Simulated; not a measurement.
# AlFH₅NSi: single points with varied inputs

How do the results and run time of AlFH₅NSi respond when the settings are drawn wide?

Computed with an electronic-structure code, Gaussian basis. Level: the settings change from run to run.

## Step 1: The molecule

The structure was relaxed beforehand with PBE0-D4 in a triple-zeta def2 set.

SMILES `[NH2][Al]([F])[SiH3]`, 9 atoms, charge 0, spin multiplicity 1.

Atoms are counted from 1 here; the program's logs count them from 0.

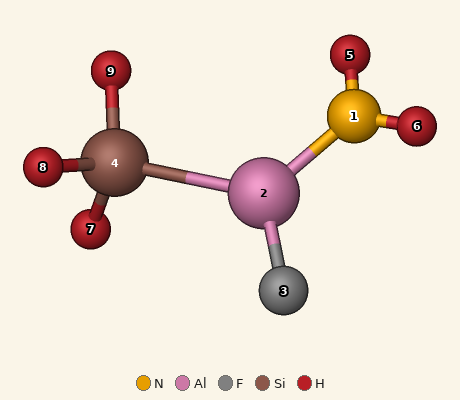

The structure; nitrogen amber, aluminium pink, fluorine grey, silicon brown, hydrogen red; atoms are numbered from 1 in the order of the file.

## Step 2: RPA/pcseg-2

Set apart from the defaults: atoms shaken by 0.03 Å, a grid of angular degree 11.

Contents of in.yaml:

```yaml
crystal:
  periodic: [false, false, false]
  atoms:
    - {symbol: N, position_ang: [0.575436, 1.802846, -0.691186]}
    - {symbol: Al, position_ang: [0.749177, 0.071956, -0.505611]}
    - {symbol: F, position_ang: [2.104614, -0.645578, -1.212296]}
    - {symbol: Si, position_ang: [-0.868930, -1.247302, 0.842699]}
    - {symbol: H, position_ang: [-0.159515, 2.340264, -0.360344]}
    - {symbol: H, position_ang: [1.277981, 2.386189, -1.255340]}
    - {symbol: H, position_ang: [-1.473103, -2.323618, -0.034263]}
    - {symbol: H, position_ang: [-0.202975, -1.919179, 1.857187]}
    - {symbol: H, position_ang: [-1.948664, -0.405256, 1.269190]}
basis:
  gaussian: {orbitals: pcseg-2, final_grid: {core_spheres: 5, valence_spheres: 4, degree: 11}}
hamiltonian: {xc: {name: HF}}
correlation: {method: rpa}
```

Run with:

```console
dft run in.yaml --threads 2 --pin off --events-out ev --progress --plain --max-ram 4352MiB
```

What it wrote:

```text
Functional definition: HF
  name "HF"
  cite "Fock, Z. Phys. 61, 126 (1930) doi:10.1007/BF01340294"
  parent pbe
  exchange = exact_x
  correlation = 0
1190 factors; integrals over basis functions are off by at most 1.0e-3 eV
mean field evaluation 1: about -18711.7038 eV, gradient 4.9e1 eV
mean field evaluation 2: about -18711.8448 eV, gradient 4.9e1 eV
mean field evaluation 4: about -18716.8580 eV, gradient 3.2e0 eV
mean field evaluation 8: about -18716.9285 eV, gradient 3.1e-1 eV
mean field -18716.92884323 eV, -687.8344481987 hartree, gradient 1.3e-6 eV, S^2 0.000000; 0 other end points of the search recorded, 0 dependent functions left out
12 core orbitals not correlated: weight in the atoms' cores, before any rotation towards them, 1.000 or more for the frozen orbitals, at most 0.000 for the correlated occupied ones
reference -18716.92884323 eV, -687.8344481987 hartree; 12, 12 occupied and 174, 174 virtual orbitals, 1190 factors
Total energy: -18738.68509378 eV, -688.6339756594 hartree
```

It took 3.4 s on 2 threads of Arm Neoverse V2, shared host; peak memory 0.35 GiB.

## Step 3: wB97X-V/ANO-RCC-VTZP

Set apart from the defaults: density fitting with cc-pVTZ-jkfit, high accuracy, the search for lower states set to full.

Contents of in.yaml:

```yaml
crystal:
  periodic: [false, false, false]
  atoms:
    - {symbol: N, position_ang: [0.589960, 1.790618, -0.738026]}
    - {symbol: Al, position_ang: [0.766911, 0.059683, -0.479415]}
    - {symbol: F, position_ang: [2.095850, -0.668909, -1.141834]}
    - {symbol: Si, position_ang: [-0.838416, -1.266429, 0.786378]}
    - {symbol: H, position_ang: [-0.175441, 2.340580, -0.383379]}
    - {symbol: H, position_ang: [1.230416, 2.370888, -1.256094]}
    - {symbol: H, position_ang: [-1.457695, -2.319803, -0.065460]}
    - {symbol: H, position_ang: [-0.188258, -1.944302, 1.942318]}
    - {symbol: H, position_ang: [-1.934727, -0.408626, 1.318314]}
basis:
  gaussian: {orbitals: ANO-RCC-VTZP, fitting: {mean_field: cc-pVTZ-jkfit}}
hamiltonian: {xc: {name: wB97X-V}}
accuracy: high
scf: {lower_state_search: full}
output: {forces: true}
```

The command is unchanged.

What it wrote:

```text
Functional definition: wB97X-V
  name "wB97X-V"
  cite "Mardirossian & Head-Gordon, Phys. Chem. Chem. Phys. 16, 9904 (2014) doi:10.1039/C3CP54374A"
  cite "Becke, J. Chem. Phys. 107, 8554 (1997) doi:10.1063/1.475007"
  cite "Vydrov & Van Voorhis, J. Chem. Phys. 133, 244103 (2010) doi:10.1063/1.3521275"
  parameter omega = 0.3/bohr
  parameter cx = 0.167
  parameter cx1 = 0.603
  parameter cx2 = 1.194
  parameter css0 = 0.556
  parameter css1 = -0.257
  parameter cos0 = 1.219
  parameter cos1 = -1.850
  parameter b = 6.0
  parameter c = 0.01
  exchange = spin_sum(e_x_unif_sr(omega)*poly(b97_u_x, 1 - cx, cx1, cx2)) + cx*exact_x_sr(omega) + exact_x_lr(omega)
  correlation = spin_sum(e_c_pw_same_spin*poly(b97_u_same, css0, css1))
      + integral(e_c_pw_opposite_spin*poly(b97_u_opposite, cos0, cos1)) + vv10(b, c)
550 factors; integrals over basis functions are off by at most 1.2e0 eV
550 factors; integrals over basis functions are off by at most 1.4e-3 eV
mean field evaluation 1: about -18789.9495 eV, gradient 6.2e1 eV
mean field evaluation 2: about -18789.9528 eV, gradient 6.2e1 eV
mean field evaluation 4: about -18796.7982 eV, gradient 3.4e0 eV
mean field evaluation 8: about -18796.8346 eV, gradient 7.9e-2 eV
mean field evaluation 16: about -18796.8346 eV, gradient 1.3e-5 eV
mean field -18796.83462978 eV, -690.7709316925 hartree, gradient 8.5e-8 eV, S^2 0.000000; 0 other end points of the search recorded, 0 dependent functions left out
the calculation of the forces begins
reference -18796.83462945 eV, -690.7709316803 hartree; 24, 24 occupied and 174, 174 virtual orbitals, 550 factors
Total energy: -18796.83462945 eV, -690.7709316803 hartree
Relativity: scalar
Atom 0 at     0.589960     1.790618    -0.738026 Å, force     0.013828     0.065640    -0.022459 eV/Å
Atom 1 at     0.766911     0.059683    -0.479415 Å, force    -0.292441     0.009866     0.177678 eV/Å
Atom 2 at     2.095850    -0.668909    -1.141834 Å, force     0.285198    -0.152576    -0.143327 eV/Å
Atom 3 at    -0.838416    -1.266429     0.786378 Å, force    -0.022556    -0.033768     0.020916 eV/Å
Atom 4 at    -0.175441     2.340580    -0.383379 Å, force    -0.022905     0.041763     0.005554 eV/Å
Atom 5 at     1.230416     2.370888    -1.256094 Å, force     0.005772     0.036407    -0.011053 eV/Å
Atom 6 at    -1.457695    -2.319803    -0.065460 Å, force     0.020352     0.033612     0.027242 eV/Å
Atom 7 at    -0.188258    -1.944302     1.942318 Å, force    -0.020507     0.022396    -0.037516 eV/Å
Atom 8 at    -1.934727    -0.408626     1.318314 Å, force     0.033259    -0.023341    -0.017036 eV/Å
Dipole moment:    -0.226624     0.364021     0.062628 e Å
```

It took 67 s on 2 threads of Arm Neoverse V2, shared host; peak memory 0.72 GiB.

Largest force 0.354 eV/Å, dipole 2.08 D.

## Step 4: CAM-B3LYP/def2-mTZVP

This run has atoms shaken by 0.15 Å, D3(BJ) with three-body dispersion.

Contents of in.yaml:

```yaml
crystal:
  periodic: [false, false, false]
  atoms:
    - {symbol: N, position_ang: [0.506660, 1.735553, -0.954641]}
    - {symbol: Al, position_ang: [0.821202, 0.003735, -0.331437]}
    - {symbol: F, position_ang: [2.050734, -0.541310, -1.043368]}
    - {symbol: Si, position_ang: [-1.102148, -1.083181, 0.474223]}
    - {symbol: H, position_ang: [-0.403025, 2.148699, -0.233465]}
    - {symbol: H, position_ang: [1.148680, 2.478063, -1.036621]}
    - {symbol: H, position_ang: [-1.595673, -2.277886, -0.064308]}
    - {symbol: H, position_ang: [-0.020119, -1.960048, 1.935670]}
    - {symbol: H, position_ang: [-2.111560, -0.250191, 1.392268]}
basis:
  gaussian: {orbitals: def2-mTZVP}
hamiltonian: {xc: {name: CAM-B3LYP}, dispersion: d3bjatm}
output: {forces: true}
```

The command is unchanged.

What it wrote:

```text
Functional definition: CAM-B3LYP
  name "CAM-B3LYP"
  cite "Yanai, Tew & Handy, Chem. Phys. Lett. 393, 51 (2004) doi:10.1016/j.cplett.2004.06.011"
  cite "Iikura, Tsuneda, Yanai & Hirao, J. Chem. Phys. 115, 3540 (2001) doi:10.1063/1.1383587"
  cite "Becke, Phys. Rev. A 38, 3098 (1988) doi:10.1103/PhysRevA.38.3098"
  cite "Lee, Yang & Parr, Phys. Rev. B 37, 785 (1988) doi:10.1103/PhysRevB.37.785"
  cite "Vosko, Wilk & Nusair, Can. J. Phys. 58, 1200 (1980) doi:10.1139/p80-159"
  parameter alpha = 0.19
  parameter beta = 0.46
  parameter omega = 0.33/bohr
  parameter ac = 0.81
  # Exact exchange under (alpha + beta erf(omega r))/r, Becke's under what is left of 1/r.
  exchange = (1 - alpha - beta)*b88_x + beta*b88_x_sr(omega) + alpha*exact_x + beta*exact_x_lr(omega)
  correlation = (1 - ac)*vwn5_c + ac*lyp_c
857 factors; integrals over basis functions are off by at most 1.1e-3 eV
283 factors; integrals over basis functions are off by at most 1.6e-5 eV
mean field evaluation 1: about -18754.8782 eV, gradient 6.9e1 eV
mean field evaluation 2: about -18741.0683 eV, gradient 1.0e2 eV
mean field evaluation 4: about -18763.3722 eV, gradient 7.4e0 eV
mean field evaluation 8: about -18763.5273 eV, gradient 1.5e-1 eV
mean field evaluation 16: about -18763.5274 eV, gradient 2.1e-4 eV
mean field -18763.52737233 eV, -689.5469125574 hartree, gradient 7.4e-6 eV, S^2 0.000000; 0 other end points of the search recorded, 0 dependent functions left out
the calculation of the forces begins
reference -18763.52751447 eV, -689.5469177809 hartree; 24, 24 occupied and 73, 73 virtual orbitals, 857 factors
Total energy: -18763.68935867 eV, -689.5528654456 hartree
Atom 0 at     0.506660     1.735553    -0.954641 Å, force    -4.468523    -0.924206     4.283770 eV/Å
Atom 1 at     0.821202     0.003735    -0.331437 Å, force    -4.421587     4.142725     0.363183 eV/Å
Atom 2 at     2.050734    -0.541310    -1.043368 Å, force     4.535648    -2.524354    -2.025154 eV/Å
Atom 3 at    -1.102148    -1.083181     0.474223 Å, force     1.358576     0.294819     4.604704 eV/Å
Atom 4 at    -0.403025     2.148699    -0.233465 Å, force     3.511866    -1.231427    -2.997456 eV/Å
Atom 5 at     1.148680     2.478063    -1.036621 Å, force     0.921233     1.017522    -0.160657 eV/Å
Atom 6 at    -1.595673    -2.277886    -0.064308 Å, force    -0.824731    -1.163248    -0.821467 eV/Å
Atom 7 at    -0.020119    -1.960048     1.935670 Å, force    -1.566582     1.294327    -2.014660 eV/Å
Atom 8 at    -2.111560    -0.250191     1.392268 Å, force     0.954100    -0.906158    -1.232264 eV/Å
Dipole moment:    -0.166790     0.297276     0.176225 e Å
```

It took 2.3 s on 2 threads of Arm Neoverse V2, shared host.

Largest force 6.259 eV/Å, dipole 1.84 D.

## Step 5: wB97M-V/pcseg-2

Set apart from the defaults: coordinates scaled by 1.25, a point charge of 0.50 e beside it, high accuracy.

Contents of in.yaml:

```yaml
crystal:
  periodic: [false, false, false]
  atoms:
    - {symbol: N, position_ang: [0.737449, 2.238273, -0.922533]}
    - {symbol: Al, position_ang: [0.958639, 0.074603, -0.599269]}
    - {symbol: F, position_ang: [2.619813, -0.836136, -1.427293]}
    - {symbol: Si, position_ang: [-1.048020, -1.583036, 0.982973]}
    - {symbol: H, position_ang: [-0.219302, 2.925724, -0.479224]}
    - {symbol: H, position_ang: [1.538019, 2.963610, -1.570117]}
    - {symbol: H, position_ang: [-1.822119, -2.899754, -0.081826]}
    - {symbol: H, position_ang: [-0.235323, -2.430378, 2.427898]}
    - {symbol: H, position_ang: [-2.418409, -0.510782, 1.647892]}
basis:
  gaussian: {orbitals: pcseg-2, point_charges: [{charge: 0.50, position_ang: [5.294, -0.871, -0.514]}]}
hamiltonian: {xc: {name: wB97M-V}}
accuracy: high
output: {forces: true}
```

Same command.

What it wrote:

```text
Functional definition: wB97M-V
  name "wB97M-V"
  cite "Mardirossian & Head-Gordon, J. Chem. Phys. 144, 214110 (2016) doi:10.1063/1.4952647"
  cite "Becke, J. Chem. Phys. 107, 8554 (1997) doi:10.1063/1.475007"
  cite "Vydrov & Van Voorhis, J. Chem. Phys. 133, 244103 (2010) doi:10.1063/1.3521275"
  # Of w^i u^j: cxij and so on, Table III.
  parameter omega = 0.3/bohr
  parameter cx = 0.15
  parameter cx01 = 1.007
  parameter cx10 = 0.259
  parameter css00 = 0.443
  parameter css04 = -1.437
  parameter css10 = -4.535
  parameter css20 = -3.390
  parameter css43 = 4.278
  parameter cos00 = 1.000
  parameter cos10 = 1.358
  parameter cos20 = 2.924
  parameter cos21 = -8.812
  parameter cos60 = -1.390
  parameter cos61 = 9.142
  parameter b = 6.0
  parameter c = 0.01
  gx(w, u) = 1 - cx + cx01*u + cx10*w
  gss(w, u) = css00 + css04*u^4 + css10*w + css20*w^2 + css43*w^4*u^3
  gos(w, u) = cos00 + cos10*w + (cos20 + cos21*u)*w^2 + (cos60 + cos61*u)*w^6
  exchange = spin_sum(e_x_unif_sr(omega)*gx(b97_w, b97_u_x)) + cx*exact_x_sr(omega) + exact_x_lr(omega)
  correlation = spin_sum(e_c_pw_mod_same_spin*gss(b97_w, b97_u_same))
      + integral(e_c_pw_mod_opposite_spin*gos(b97_w_opposite, b97_u_opposite)) + vv10(b, c)
3463 factors; integrals over basis functions are off by at most 8.3e-8 eV
568 factors; integrals over basis functions are off by at most 2.3e-9 eV
mean field evaluation 1: about -18748.1771 eV, gradient 6.7e1 eV
mean field evaluation 2: about -18706.1783 eV, gradient 1.2e2 eV
mean field evaluation 4: about -18757.8083 eV, gradient 1.1e1 eV
mean field evaluation 8: about -18758.2715 eV, gradient 1.4e0 eV
mean field evaluation 16: about -18758.2805 eV, gradient 1.3e-3 eV
mean field -18758.28049634 eV, -689.3540934212 hartree, gradient 6.9e-8 eV, S^2 0.000000; 0 other end points of the search recorded, 0 dependent functions left out
the calculation of the forces begins
reference -18758.28050419 eV, -689.3540937098 hartree; 24, 24 occupied and 174, 174 virtual orbitals, 3463 factors
Total energy: -18758.28050419 eV, -689.3540937098 hartree
Atom 0 at     0.737449     2.238273    -0.922533 Å, force    -0.058526     1.575634    -0.254782 eV/Å
Atom 1 at     0.958639     0.074603    -0.599269 Å, force     1.048397     1.550153    -1.147678 eV/Å
Atom 2 at     2.619813    -0.836136    -1.427293 Å, force    -2.842699     1.856135     1.795847 eV/Å
Atom 3 at    -1.048020    -1.583036     0.982973 Å, force    -1.142786    -0.963963     0.872996 eV/Å
Atom 4 at    -0.219302     2.925724    -0.479224 Å, force     4.201572    -2.989537    -1.941335 eV/Å
Atom 5 at     1.538019     2.963610    -1.570117 Å, force    -3.547587    -3.122666     2.826693 eV/Å
Atom 6 at    -1.822119    -2.899754    -0.081826 Å, force     1.439224     2.364409     1.790732 eV/Å
Atom 7 at    -0.235323    -2.430378     2.427898 Å, force    -1.325083     1.542386    -2.572117 eV/Å
Atom 8 at    -2.418409    -0.510782     1.647892 Å, force     2.483235    -1.790172    -1.224301 eV/Å
Dipole moment:    -0.862619     0.219349     0.389847 e Å
```

Run time: 95 s. Hardware: 2 threads of Arm Neoverse V2, shared host; peak memory 1.3 GiB.

Largest force 5.510 eV/Å, dipole 4.67 D.

## Step 6: wPBEh/x2c-TZVPPall

Set apart from the defaults: density fitting with def2-universal-jkfit, relativity set to scalar.

Contents of in.yaml:

```yaml
crystal:
  periodic: [false, false, false]
  atoms:
    - {symbol: N, position_ang: [0.589960, 1.790618, -0.738026]}
    - {symbol: Al, position_ang: [0.766911, 0.059683, -0.479415]}
    - {symbol: F, position_ang: [2.095850, -0.668909, -1.141834]}
    - {symbol: Si, position_ang: [-0.838416, -1.266429, 0.786378]}
    - {symbol: H, position_ang: [-0.175441, 2.340580, -0.383379]}
    - {symbol: H, position_ang: [1.230416, 2.370888, -1.256094]}
    - {symbol: H, position_ang: [-1.457695, -2.319803, -0.065460]}
    - {symbol: H, position_ang: [-0.188258, -1.944302, 1.942318]}
    - {symbol: H, position_ang: [-1.934727, -0.408626, 1.318314]}
basis:
  gaussian: {orbitals: x2c-TZVPPall, fitting: {mean_field: def2-universal-jkfit}}
hamiltonian: {xc: {name: wPBEh}, pseudopotentials: {relativity: scalar}}
output: {forces: true}
```

Same command.

What it wrote:

```text
Functional definition: wPBEh
  name "wPBEh"
  cite "Heyd, Scuseria & Ernzerhof, J. Chem. Phys. 118, 8207 (2003) doi:10.1063/1.1564060"
  cite "Krukau, Vydrov, Izmaylov & Scuseria, J. Chem. Phys. 125, 224106 (2006) doi:10.1063/1.2404663"
  cite "Heyd & Scuseria, J. Chem. Phys. 120, 7274 (2004) doi:10.1063/1.1668634"
  cite "Ernzerhof & Perdew, J. Chem. Phys. 109, 3313 (1998) doi:10.1063/1.476928"
  cite "Perdew, Burke & Ernzerhof, Phys. Rev. Lett. 77, 3865 (1996) doi:10.1103/PhysRevLett.77.3865"
  parent pbe
  parameter a = 0.25
  parameter omega = 0.11/bohr
  exchange = wpbe_x - a*pbe_x_sr(omega) + a*exact_x_sr(omega)
  correlation = pbe_c
500 factors; integrals over basis functions are off by at most 1.7e0 eV
500 factors; integrals over basis functions are off by at most 1.8e-7 eV
mean field evaluation 1: about -18780.7889 eV, gradient 7.4e1 eV
mean field evaluation 2: about -18752.3187 eV, gradient 1.2e2 eV
mean field evaluation 4: about -18790.3406 eV, gradient 1.0e1 eV
mean field evaluation 8: about -18790.5113 eV, gradient 9.8e-2 eV
mean field evaluation 16: about -18790.5113 eV, gradient 8.6e-6 eV
mean field -18790.51130815 eV, -690.5385539086 hartree, gradient 8.6e-6 eV, S^2 0.000000; 0 other end points of the search recorded, 0 dependent functions left out
the calculation of the forces begins
reference -18790.51135625 eV, -690.5385556762 hartree; 24, 24 occupied and 192, 192 virtual orbitals, 500 factors
Total energy: -18790.51135625 eV, -690.5385556762 hartree
Relativity: scalar
Atom 0 at     0.589960     1.790618    -0.738026 Å, force     0.008718    -0.006448    -0.003992 eV/Å
Atom 1 at     0.766911     0.059683    -0.479415 Å, force    -0.013527     0.022636     0.003627 eV/Å
Atom 2 at     2.095850    -0.668909    -1.141834 Å, force     0.000893     0.001319    -0.001242 eV/Å
Atom 3 at    -0.838416    -1.266429     0.786378 Å, force    -0.013084    -0.013181     0.011056 eV/Å
Atom 4 at    -0.175441     2.340580    -0.383379 Å, force     0.043866    -0.006436    -0.025390 eV/Å
Atom 5 at     1.230416     2.370888    -1.256094 Å, force    -0.042427    -0.007940     0.028021 eV/Å
Atom 6 at    -1.457695    -2.319803    -0.065460 Å, force     0.010314     0.016204     0.015876 eV/Å
Atom 7 at    -0.188258    -1.944302     1.942318 Å, force    -0.012106     0.010513    -0.019769 eV/Å
Atom 8 at    -1.934727    -0.408626     1.318314 Å, force     0.017355    -0.016667    -0.008188 eV/Å
Dipole moment:    -0.223973     0.377044     0.058137 e Å
```

Run time: 4.4 s. Hardware: 2 threads of Arm Neoverse V2, shared host; peak memory 0.44 GiB.

Largest force 0.051 eV/Å, dipole 2.12 D.

## Step 7: B3LYP/aug-pcseg-2

Set apart from the defaults: D3(BJ) dispersion.

Changes to in.yaml since step 6:

```diff
@@ -13,4 +13,3 @@
 basis:
-  gaussian: {orbitals: x2c-TZVPPall, fitting: {mean_field: def2-universal-jkfit}}
-hamiltonian: {xc: {name: wPBEh}, pseudopotentials: {relativity: scalar}}
-output: {forces: true}
+  gaussian: {orbitals: aug-pcseg-2}
+hamiltonian: {xc: {name: B3LYP}, dispersion: d3bj}
```

The command is unchanged.

What it wrote:

```text
Functional definition: B3LYP
  name "B3LYP"
  cite "Stephens, Devlin, Chabalowski & Frisch, J. Phys. Chem. 98, 11623 (1994) doi:10.1021/j100096a001"
  cite "Becke, Phys. Rev. A 38, 3098 (1988) doi:10.1103/PhysRevA.38.3098"
  cite "Lee, Yang & Parr, Phys. Rev. B 37, 785 (1988) doi:10.1103/PhysRevB.37.785"
  cite "Vosko, Wilk & Nusair, Can. J. Phys. 58, 1200 (1980) doi:10.1139/p80-159"
  parameter a0 = 0.2
  parameter ax = 0.72
  parameter ac = 0.81
  exchange = (1 - a0 - ax)*slater_x + ax*b88_x + a0*exact_x
  correlation = (1 - ac)*vwn_rpa_c + ac*lyp_c
1370 factors; their error is unknown
mean field evaluation 1: about -18758.3936 eV, gradient 8.1e1 eV
mean field evaluation 2: about -18725.2800 eV, gradient 1.3e2 eV
mean field evaluation 4: about -18770.0008 eV, gradient 9.6e0 eV
mean field evaluation 8: about -18770.2228 eV, gradient 2.0e-1 eV
mean field evaluation 16: about -18770.2228 eV, gradient 3.8e-5 eV
mean field -18770.22281698 eV, -689.7929656101 hartree, gradient 3.8e-5 eV, S^2 0.000000; 0 other end points of the search recorded, 0 dependent functions left out
reference -18770.22316551 eV, -689.7929784181 hartree; 24, 24 occupied and 283, 283 virtual orbitals, 1370 factors
Total energy: -18770.50623806 eV, -689.8033811424 hartree
```

Wall time 8 s (2 threads of Arm Neoverse V2, shared host); peak memory 0.67 GiB.

## Step 8: HSE06/6-31++G**

Changes to in.yaml since step 7:

```diff
@@ -13,3 +13,3 @@
 basis:
-  gaussian: {orbitals: aug-pcseg-2}
-hamiltonian: {xc: {name: B3LYP}, dispersion: d3bj}
+  gaussian: {orbitals: "6-31++G**"}
+hamiltonian: {xc: {name: HSE06}}
```

Launched as before.

What it wrote:

```text
Functional definition: HSE06
  name "HSE06"
  cite "Heyd, Scuseria & Ernzerhof, J. Chem. Phys. 118, 8207 (2003) doi:10.1063/1.1564060"
  cite "Krukau, Vydrov, Izmaylov & Scuseria, J. Chem. Phys. 125, 224106 (2006) doi:10.1063/1.2404663"
  cite "Heyd & Scuseria, J. Chem. Phys. 120, 7274 (2004) doi:10.1063/1.1668634"
  cite "Ernzerhof & Perdew, J. Chem. Phys. 109, 3313 (1998) doi:10.1063/1.476928"
  cite "Perdew, Burke & Ernzerhof, Phys. Rev. Lett. 77, 3865 (1996) doi:10.1103/PhysRevLett.77.3865"
  parent pbe
  parameter a = 0.25
  parameter omega = 0.11/bohr
  # The whole range is PBE's own exchange, as in plane waves. The composition of these papers is wPBEh.
  exchange = pbe_x - a*pbe_x_sr(omega) + a*exact_x_sr(omega)
  correlation = pbe_c
1163 factors; their error is unknown
117 factors; integrals over basis functions are off by at most 2.2e-6 eV
mean field evaluation 1: about -18743.6345 eV, gradient 7.3e1 eV
mean field evaluation 2: about -18715.7694 eV, gradient 1.2e2 eV
mean field evaluation 4: about -18753.7965 eV, gradient 9.6e0 eV
mean field evaluation 8: about -18754.0668 eV, gradient 2.2e-1 eV
mean field evaluation 16: about -18754.0669 eV, gradient 1.5e-5 eV
mean field -18754.06685188 eV, -689.1992448436 hartree, gradient 1.5e-5 eV, S^2 0.000000; 0 other end points of the search recorded, 0 dependent functions left out
reference -18754.06694641 eV, -689.1992483175 hartree; 24, 24 occupied and 90, 90 virtual orbitals, 1163 factors
Total energy: -18754.06694641 eV, -689.1992483175 hartree
```

Wall time 2.3 s (2 threads of Arm Neoverse V2, shared host).

(Continued in part 2 of 2.)
